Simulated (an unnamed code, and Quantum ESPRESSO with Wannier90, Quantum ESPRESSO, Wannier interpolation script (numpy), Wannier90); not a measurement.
## CrB2 in the unnamed code and in Quantum ESPRESSO with Wannier90

Aim: run one cell of CrB2 through two programs and see how far the Hall conductivities agree.

Main program and level: unnamed code, and Quantum ESPRESSO with Wannier90; PBE, plane waves, spinors with spin–orbit coupling; Wannier interpolation.

### Step 1. Starting point

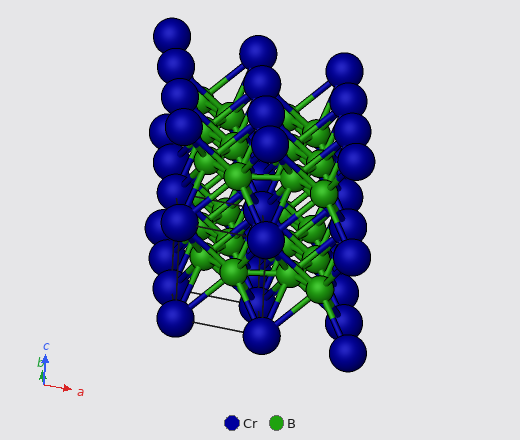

Start, viewed slightly off an axis; chromium blue, boron green. 2×3×2 cells are drawn. Some periodic images of atoms are drawn too.

The cell is taken from the Crystallography Open Database. 

### Step 2. SCF on spinors, the unnamed code

Anomalous and spin Hall currents need spin–orbit coupling here, so the states are spinors from the start. The run fixes the density and the energy scale for the windows of the Wannier step. With the coupling on, the direction of the moments lowers the symmetry and decides which components may be finite. A path through the zone is solved too, as a test for the model.

Starting order: parallel moments, majority spin along (0.00, 0.00, 1.00).

File input.yaml:

```yaml
crystal:
  lattice:
    - [2.97, 0.0, 0.0]
    - [-1.485, 2.5720954492, 0.0]
    - [0.0, 0.0, 3.07]
  atoms:
    - { symbol: Cr, position: [0.0, 0.0, 0.0], spin: 2.5, spin_axis: [0.0, 0.0, 1.0] }
    - { symbol: B, position: [0.3333333333, 0.6666666667, 0.5] }
    - { symbol: B, position: [0.6666666667, 0.3333333333, 0.5] }
kpoints:
  mp_grid: { grid: [7, 7, 6] }
  band_path:
    path:
      - [0.0, 0.0, 0.0]
      - [0.5, 0.0, 0.0]
      - [0.3333333333, 0.3333333333, 0.0]
      - [0.0, 0.0, 0.0]
      - [0.0, 0.0, 0.5]
      - [0.5, 0.0, 0.5]
    npoints: 15
scf:
  occupations: { method: fermi_dirac, width: 0.05 }
  n_extra_bands: 24
  max_iter: 120
hamiltonian:
  xc: pbe
  pseudopotentials: { kind: nc_fr }
magnetization:
  noncollinear: true
  spin_orbit: true
basis:
  ecutwfc: 900.0
output:
  write_bands: true
  eigenvalues: true
checkpoint:
  write: ck
```

Started as:

```
$ dft run input.yaml --threads 4 --pin off --max-ram 9216MiB --backend cpu --events-out ev --progress --plain --runs-dir out
```

Numbers of over 12 decimals in the logs are rounded to 6 here.

What it wrote:

```text
Warning: basis.ecutwfc = 900 eV is below the records' recommended 1278.935154 eV, and the density's cutoff is lower with it unless basis.ecutrho_ratio is high enough to keep the records' density cutoff: compare with a run at a higher cutoff
scf.n_extra_bands = 24 over 20 filled bands (N_el = 20.0): the run solves 44 bands
Engine: dft, aarch64-unknown-linux-gnu
Pseudopotentials: kind: nc_fr
[...]
k-point 0: bands = [... 16 lower, 13.7896, 14.3432, 15.9564, 15.9936, 17.2773, 17.3133, 18.5551, 18.5975, ... 20 higher]
  k-point 1: bands = [... 16 lower, 14.5969, 15.4870, 15.5222, 16.1101, 16.6645, 16.6957, 18.0369, 18.0749, ... 20 higher]
  k-point 2: bands = [... 16 lower, 14.7360, 14.7664, 15.3743, 15.7842, 15.8061, 16.7826, 16.8085, 17.4993, ... 20 higher]
  k-point 31: bands = [... 16 lower, 12.2005, 12.8213, 16.0828, 17.4548, 18.3145, 18.6267, 18.6775, 19.1162, ... 20 higher]
[key lines of the parts left out:]
SCF converged after 14 iterations
Magnetization: |M| = 1.6565 μB,  M = (-0.0000, +0.0000, +1.6565) μB
Free energy (F): -2582.407744 eV
Fermi energy:    16.558476 eV
```

Elapsed: 14 s, on 4 threads of Arm Neoverse V2, shared host; peak memory 0.54 GiB; 53 s of CPU time.

This step gave:

```yaml
fermi_energy: 16.56 eV
magnetization: 1.656 μB
```

The run ends ferromagnetic, in the typed pattern.

The cutoff lies under the one recommended for these potentials, to save time; total energies need not be converged at it.

### Step 3. Wannier functions

Hall sums need up to millions of k-points, far too many to solve directly. Wannier functions carry the Hamiltonian from a coarse mesh to any point. States in the frozen window are kept exactly on the mesh, and the wide outer window gives the s and p orbitals states to project on.

Trial orbitals: Cr 4s, Cr 4p, Cr 3d, B 2s and B 2p (34 spinor functions). The windows are counted from the Fermi energy of the run before: outer to 48.0 eV above it, frozen to 2.0 eV.

input.yaml, the sections that differ from step 2:

```yaml
kpoints:
  mp_grid: { grid: [7, 7, 6] }
checkpoint:
  read: ck
  post_process_only: true
output:
  wannier:
    kmesh: [4, 4, 4]
    projections:
      - { species: Cr, l: s, shell: 4 }
      - { species: Cr, l: p, shell: 4 }
      - { species: Cr, l: d, shell: 3 }
      - { species: B, l: s, shell: 2 }
      - { species: B, l: p, shell: 2 }
    seedname: w
    disentanglement: { window: [1.67, 64.56], frozen_window: [1.67, 18.56] }
# crystal, scf, hamiltonian, magnetization, basis: as in step 2
```

What it wrote:

```text
[...]
Cr: the file doesn't list 4p, so it is added from the neutral free atom
[...]
Crystal: 3 atoms, lattice volume = 23.452 Å³
Basis set: ecut = 900 eV, 1461 PW (Γ)
Bands: 44, of which v1, the nominal top of the filled ones, is band 20 counted from 1 (19 counted from 0)
Symmetry: 12 space group operations + 12 with time reversal
[...]
k-points: 32 of 294 (time reversal used)
[...]
--- Band table (eV; the first three rows and the last of 32) ---
  k-point 0: bands = [... 16 lower, 13.7896, 14.3432, 15.9564, 15.9936, 17.2773, 17.3133, 18.5551, 18.5975, ... 20 higher]
  k-point 1: bands = [... 16 lower, 14.5969, 15.4870, 15.5222, 16.1101, 16.6645, 16.6957, 18.0369, 18.0749, ... 20 higher]
  k-point 2: bands = [... 16 lower, 14.7360, 14.7664, 15.3743, 15.7842, 15.8061, 16.7826, 16.8085, 17.4993, ... 20 higher]
  k-point 31: bands = [... 16 lower, 12.2005, 12.8213, 16.0828, 17.4548, 18.3145, 18.6267, 18.6775, 19.1162, ... 20 higher]
[key lines of the parts left out:]
Magnetization: |M| = 1.6565 μB,  M = (-0.0000, +0.0000, +1.6565) μB
Free energy (F): -2582.407744 eV
Fermi energy:    16.558476 eV
```

Run time: 21 s. Hardware: 4 threads; peak memory 0.71 GiB.

The run warns that some states missed the solver's threshold; the test on the path below shows whether that reached the model.

The run wrote the overlaps, projections and energies for the next step.

### Step 4. Berry-phase sums

The Berry curvature peaks sharply where spin–orbit coupling splits states near the Fermi energy, so the sum is repeated on finer meshes, and a temperature smooths the occupation step.

A script picks the subspace from the projections, lowers the spread by a short descent, and takes spin and orbital operators from the orthonormalised projections. Pairs of states closer than 0.02 eV are damped in the spin and orbital sums (the key broadening serves the optics alone). Meshes are rounded to multiples of the Wannier mesh, and the results are averaged over the point group, which imposes its zeros and equalities. The tops of the windows are set anew from the energies on the Wannier mesh. Vectors are given as (σ_yz, σ_zx, σ_xy). The axis is that of the majority spin, which the programs print as a positive magnetization (up less down electrons); the magnetic moment of electrons points against their spin, so papers that count along it give the other sign.

File berry.in:

```
seed = w
model = projections
fermi_energy = 16.55848
temperature = 100
threads = 4
electrons = 12
moments = 0.000 0.000 1.561  0.000 0.000 0.075  0.000 -0.000 0.075
meshes = 28 28 28  60 60 60  92 92 92
reduce_mesh = true
outer_window = 1.67 63.91
frozen_window = 1.67 18.56
subspace_iterations = 15
spread_steps = 150
start = atomic
broadening = 0.1
plane = -0.5 -0.0 -0.5  1 0 0  0 0 1
plane_points = 61
node_window = 0.2
node_mesh = 14
tight_binding_limit = true
bands_file = bands.tsv
path = 0 0 0  0.5 -0 0  0.33333333 0.33333333 0  0 0 0  0 0 0.5  0.5 -0 0.5
check_window = 1.5
```

Started as:

```
$ python berry.py berry.in
```

What it wrote:

```text
Wannier interpolation of Berry-phase quantities

 bands 78, functions 34, k-points 64 (4 4 4), neighbours 8
 states in the outer window: 57 to 69; frozen: 13 to 18
 subspace: Omega_I = 17.1979 A^2 after 15 iterations; least singular value of the projections 7.14e-02; spread descent 150 steps; share on the trial orbitals 0.9911
 total spread 22.1814 A^2
   n      centre (A)                     spread (A^2)
   1   -0.0302   -0.6392   -0.0004     0.8491
   2   -0.0173    0.6623    0.0026     0.8585
   3    0.0015    0.0001   -0.6474     0.8624
   4    0.0005   -0.0007    0.6960     0.8843
   5    0.6397   -0.0265    0.0004     0.8526
   6    0.6701    0.0207    0.0004     0.8599
[...]
sums are averaged over 24 operations of the point group (12 with time reversal)
 Fermi level of the model for 12 electrons at 100 K: 16.5298 eV (-29 meV from the typed one)

 bands on the path within 1.5 eV of the Fermi level: miss against the run's own, r.m.s. 32.9 meV, largest 204 meV (785 levels)
 model ready after 18 s

 anomalous Hall conductivity at the Fermi level (S/cm)
   mesh            T = 0: yz          zx          xy    |  T: yz          zx          xy       seconds   points summed
   28   28   28          0.0         0.0      -447.3  |         0.0         0.0      -405.8      12.1     21952
   60   60   60          0.0         0.0      -384.5  |         0.0         0.0      -415.7       7.8     13824
   92   92   92          0.0         0.0      -375.6  |         0.0         0.0      -420.3      23.7     43008
 mesh 28 28 28: spin Hall z:xy x:yz y:zx     158.4      36.2     -14.5; orbital    2232.9    1998.3    2609.7; Nernst   0.000   0.000   1.048
 mesh 60 60 60: spin Hall z:xy x:yz y:zx     190.5      -6.5      86.6; orbital    2182.9    1974.5    2646.9; Nernst   0.000   0.000   0.663
 mesh 92 92 92: spin Hall z:xy x:yz y:zx     203.1     -15.4     187.0; orbital    2168.3    1970.3    2681.9; Nernst   0.000   0.000   1.130
 without the off-diagonal position elements, mesh 60 60 60, at T:         0.0         0.0      -415.1
 largest part removed by the averaging on the shifted mesh 28 28 28 (noise of model and mesh): ahc 25, shc 202, ohc 362

 at the Fermi level, T = 100 K: states below 12.000, density of states 2.177 /eV a cell
 anomalous Nernst conductivity yz zx xy (A/(m K)):     0.000     0.000     1.130
 plasma energies xx yy zz (eV):    4.898    4.898    5.738
 spin moment of the model (muB):    0.000    0.000    1.635
 orbital moment about the atoms (muB):   0.0000   0.0000  -0.0267
 spin Hall conductivity ((hbar/e) S/cm); rows current, columns field
   x         0.0        0.0        0.0
             0.0        0.0      -15.4
             0.0     -187.0        0.0
   y         0.0        0.0       15.4
             0.0        0.0        0.0
           187.0        0.0        0.0
   z         0.0      203.1        0.0
          -203.1        0.0        0.0
             0.0        0.0        0.0
 orbital (atom-centred) Hall conductivity ((hbar/e) S/cm); rows current, columns field
   x         0.0        0.0        0.0
             0.0        0.0     1970.3
             0.0    -2681.9        0.0
   y         0.0        0.0    -1970.3
             0.0        0.0        0.0
          2681.9        0.0        0.0
   z         0.0     2168.3        0.0
         -2168.3        0.0        0.0
             0.0        0.0        0.0
[...]
curvature map on 61 x 61 points: largest |Omega| x y z (A^2)     1162.2      612.5      667.6

 touching points of neighbouring bands within 0.2 eV: 40 found (10 s; the search isn't exhaustive)
    k (fractional)              lower band  E-EF (eV)  Chern number
   0.0090   0.0033   0.3441       14       0.165 line or unresolved
   0.3822   0.2237   0.0001       13      -0.175 line or unresolved
   0.0109  -0.0140  -0.3455       14       0.156 line or unresolved
   0.2252   0.4074   0.0003       13      -0.151 line or unresolved
  -0.4620  -0.2979   0.0001       13      -0.012 line or unresolved
  -0.2408  -0.4627   0.0001       13      -0.014 line or unresolved
   0.2989   0.1234  -0.1246       12       0.072       +1
  -0.3073  -0.2376  -0.0001       13      -0.039 line or unresolved
   0.1195   0.3013  -0.1223       12       0.077       +1
   0.0352  -0.0673   0.4937       15      -0.157 line or unresolved
  -0.4127   0.2969  -0.1205       12       0.072       +1
  -0.2982  -0.1232   0.1244       12       0.070       -1
   0.4999   0.4999   0.1506       11      -0.153       -1
  -0.2449  -0.2864  -0.0002       13       0.002 line or unresolved
   0.2985  -0.4229  -0.1254       12       0.070       +1
  -0.1196  -0.2999   0.1222       12       0.073       -1
   0.4711  -0.2375   0.1422       12       0.063       +1
  -0.3234  -0.2334  -0.0001       13      -0.074 line or unresolved
  -0.2299  -0.3392  -0.0003       13      -0.101 line or unresolved
   0.2241   0.3845   0.0004       13      -0.164 line or unresolved
  -0.3835  -0.2237  -0.0002       13      -0.176 line or unresolved
  -0.4205  -0.3516   0.0002       13      -0.123 line or unresolved
   0.3287   0.4388   0.0005       13      -0.084 line or unresolved
  -0.1208   0.4209  -0.1229       12       0.073       +1
   0.4643   0.2944   0.0003       13      -0.006 line or unresolved
   0.2612   0.2614   0.0001       13       0.024 line or unresolved
  -0.4998   0.4997  -0.1629       12      -0.045       -1
   0.3748   0.2242   0.0001       13      -0.170 line or unresolved
  -0.0001   0.4986  -0.1629       12      -0.044       -1
  -0.2376  -0.2330  -0.1420       12       0.064       -1
   0.2375   0.2334   0.1421       12       0.065       +1
   0.2392   0.3019   0.0004       13      -0.024 line or unresolved
   0.4326   0.2297   0.0002       13      -0.099 line or unresolved
   0.4025  -0.1114  -0.1165       12       0.068       +1
  -0.2370   0.4709   0.1420       12       0.064       +1
   0.4999   0.0001  -0.1629       12      -0.045       -1
   0.0001   0.4985   0.1629       12      -0.044       +1
   0.2546   0.2691   0.0002       13       0.022 line or unresolved
  -0.4112   0.2968   0.1196       12       0.071       -1
   0.4038  -0.1118   0.1175       12       0.069       -1

 done after 81 s
```

Wall time 82 s (4 threads); peak memory 0.34 GiB.

Counting electrons on the dense mesh moves the Fermi energy by -29 meV from the typed one; the mesh and smearing of the self-consistent run and the miss of the model all enter. All sums of the script use the moved value.

The model follows the run's bands within 1.5 eV of the Fermi energy to 33 meV r.m.s. and 204 meV at worst, inside the 50 and 400 meV that were set as limits.

On the meshes from coarse to fine the Hall conductivity along the spin axis at 100 K reads -406, -416 and -420 S/cm. The last step changes it by about 1 %, so at the Fermi energy the sum has settled for this model.

On the meshes from coarse to fine the spin Hall component z:xy at 100 K reads 158, 190 and 203 (hbar/e) S/cm. The last step changes it by about 6 %.

T = 100 K, mesh [92, 92, 92]. The anomalous Hall conductivity, xy by shift of the Fermi energy, zero at the neutral filling:

| shift of the Fermi energy (eV) | anomalous Hall conductivity, xy (S/cm) |
| --- | --- |
| -1.4 | 228 |
| -1.2 | -53.0 |
| -1.0 | 35.8 |
| -0.8 | -91 |
| -0.6 | -769 |
| -0.4 | 230 |
| -0.2 | 198 |
| 0.0 | -420 |
| 0.2 | 60.9 |
| 0.4 | 23.1 |
| 0.6 | 23.4 |
| 0.8 | -307 |
| 1.0 | -474 |
| 1.2 | -769 |
| 1.4 | -401 |

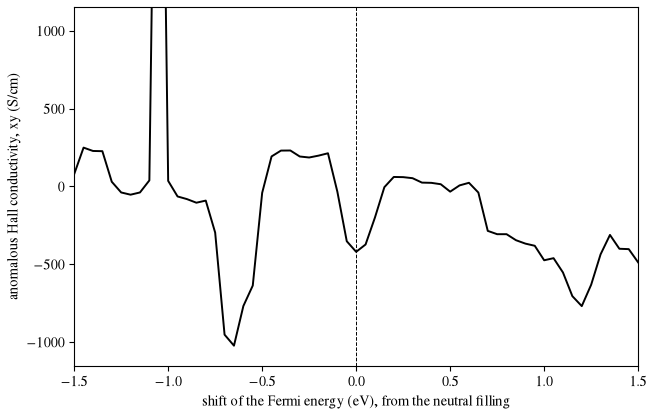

Anomalous Hall conductivity, xy, plotted against shift of the Fermi energy.

T = 100 K, mesh [92, 92, 92]. Table of spin Hall conductivity, z:xy by shift of the Fermi energy, zero at the neutral filling:

| shift of the Fermi energy (eV) | spin Hall conductivity, z:xy ((hbar/e) S/cm) |
| --- | --- |
| -1.4 | -63.9 |
| -1.2 | -53 |
| -1.0 | -61.2 |
| -0.8 | -336 |
| -0.6 | -579 |
| -0.4 | -259 |
| -0.2 | -178 |
| 0.0 | 203 |
| 0.2 | -27.2 |
| 0.4 | -17.8 |
| 0.6 | -69.8 |
| 0.8 | 69.4 |
| 1.0 | 130 |
| 1.2 | 280 |
| 1.4 | 115 |

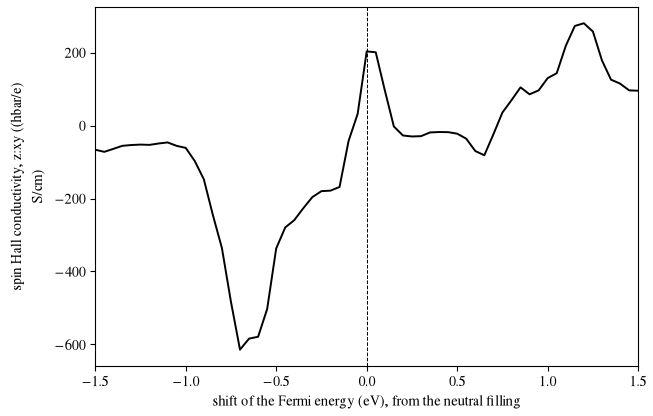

Spin Hall conductivity, z:xy against shift of the Fermi energy.

### Step 5. SCF on spinors, Quantum ESPRESSO

The second program starts from the same cell and the same pattern of moments (typed as fractions of the valence charge, somewhat larger).

Starting order: parallel moments, majority spin along (0.00, 0.00, 1.00).

File scf.in:

```
&control
  calculation = 'scf', prefix = 'w', outdir = './tmp', pseudo_dir = './pseudo'
/
&system
  ibrav = 0, nat = 3, ntyp = 2
  ecutwfc = 71
  occupations = 'smearing', smearing = 'mv', degauss = 0.009996
  nbnd = 45
  noncolin = .true., lspinorb = .true.
  starting_magnetization(1) = 0.268, angle1(1) = 0.0000, angle2(1) = 0.0000
/
&electrons
  conv_thr = 1e-09, mixing_beta = 0.4, mixing_mode = 'local-TF', electron_maxstep = 100
/
CELL_PARAMETERS angstrom
 2.97000000 0.00000000 0.00000000
 -1.48500000 2.57209545 0.00000000
 0.00000000 0.00000000 3.07000000
ATOMIC_SPECIES
 Cr 1.0 Cr.upf
 B 1.0 B.upf
ATOMIC_POSITIONS crystal
 Cr 0.00000000 0.00000000 0.00000000
 B 0.33333333 0.66666667 0.50000000
 B 0.66666667 0.33333333 0.50000000
K_POINTS automatic
 7 7 6 0 0 0
```

Started as:

```
$ OMP_NUM_THREADS=1 mpirun -n 4 pw.x -nk 4 -in scf.in > scf.out
```

What it wrote:

```text
[excerpt: banner, timings and solver notes left out]
Program PWSCF v.7.5 starts
     bravais-lattice index     =            0
     lattice parameter (alat)  =       5.6125  a.u.
     unit-cell volume          =     158.2627 (a.u.)^3
     number of atoms/cell      =            3
     number of atomic types    =            2
     number of electrons       =        20.00
     number of Kohn-Sham states=           45
[...]
Called by *egterg:
     Called by h_psi:
     General routines
     Parallel routines
=------------------------------------------------------------------------------=
   JOB DONE.
=------------------------------------------------------------------------------=
=------------------------------------------------------------------------------=
   JOB DONE.
=------------------------------------------------------------------------------=
[key lines of the parts left out:]
total magnetization       =     0.00     0.00     1.66 Bohr mag/cell
!    total energy              =    -189.81670742 Ry
the Fermi energy is    16.5537 ev
convergence has been achieved in  11 iterations
```

This step gave:

```yaml
fermi_energy: 16.55 eV
magnetization: 0, 0, 1.66 μB
absolute_magnetization: 1.83 μB
```

The run ends ferromagnetic, in the typed pattern.

### Step 6. States on the Wannier mesh

This interface needs every point of a uniform mesh, without symmetry, and many empty states for the outer window.

File nscf.in:

```
&control
  calculation = 'nscf', prefix = 'w', outdir = './tmp', pseudo_dir = './pseudo', verbosity = 'low'
/
&system
  ibrav = 0, nat = 3, ntyp = 2
  ecutwfc = 71
  occupations = 'smearing', smearing = 'mv', degauss = 0.009996
  nbnd = 78
  noncolin = .true., lspinorb = .true.
  starting_magnetization(1) = 0.268, angle1(1) = 0.0000, angle2(1) = 0.0000
  nosym = .true., noinv = .true.
/
&electrons
  conv_thr = 1e-09, mixing_beta = 0.4, mixing_mode = 'local-TF', electron_maxstep = 100, diago_full_acc = .true.
/
CELL_PARAMETERS angstrom
 2.97000000 0.00000000 0.00000000
 -1.48500000 2.57209545 0.00000000
 0.00000000 0.00000000 3.07000000
ATOMIC_SPECIES
 Cr 1.0 Cr.upf
 B 1.0 B.upf
ATOMIC_POSITIONS crystal
 Cr 0.00000000 0.00000000 0.00000000
 B 0.33333333 0.66666667 0.50000000
 B 0.66666667 0.33333333 0.50000000
K_POINTS crystal
64
 0.0000000000 0.0000000000 0.0000000000 0.01562500
 0.0000000000 0.0000000000 0.2500000000 0.01562500
 0.0000000000 0.0000000000 0.5000000000 0.01562500
 ... (the rest of the uniform mesh)
```

Started as:

```
$ OMP_NUM_THREADS=1 mpirun -n 4 pw.x -nk 4 -in nscf.in > nscf.out
```

What it wrote:

```text
[excerpt: banner, timings and solver notes left out]
[banner, memory and clock lines left out]
     bravais-lattice index     =            0
     lattice parameter (alat)  =       5.6125  a.u.
     unit-cell volume          =     158.2627 (a.u.)^3
     number of atoms/cell      =            3
     number of atomic types    =            2
     number of electrons       =        20.00
     number of Kohn-Sham states=           78
     kinetic-energy cutoff     =      71.0000  Ry
     charge density cutoff     =     284.0000  Ry
[...]
34.9887  35.0286  39.5870  40.1542  40.8059  41.0482  42.3283  42.6594
    45.4156  45.7047  46.5256  46.6784  49.5641  49.8609  51.2104  51.4423
    52.0391  52.2682  52.3367  52.6702  54.4578  54.8800  56.2901  56.5453
    56.8593  57.0832  57.8795  58.4847  59.9679  60.2547  60.4449  60.9178
    61.9574  62.5899  63.4031  63.5260  63.8411  63.9189
     the Fermi energy is    16.5786 ev
     (compare with:    16.5537 eV, computed in scf)
     XML data file, pseudopotentials, collected wavefunctions
```

(Part 1 of 2 ends here.)

[Logs and program files are shortened in this print: banners, set-up blocks, solver, clock and traceback lines can be left out without a mark of their own.]

[Logs are printed without paths, hosts, clocks, repeated set-up lines and the standing remarks that a program may print on its own settings, such as how far it seeks lower states.]

[Hosts, paths, dates, database ids (printed as entryN), source tags and the programs' standing remarks are cut or masked in the printed files.]

[Where a cell is said to come from a database of computed structures, the database is the Materials Project.]

[Lattice constants of own cells that a recipe calls measured were typed without a cited source.]
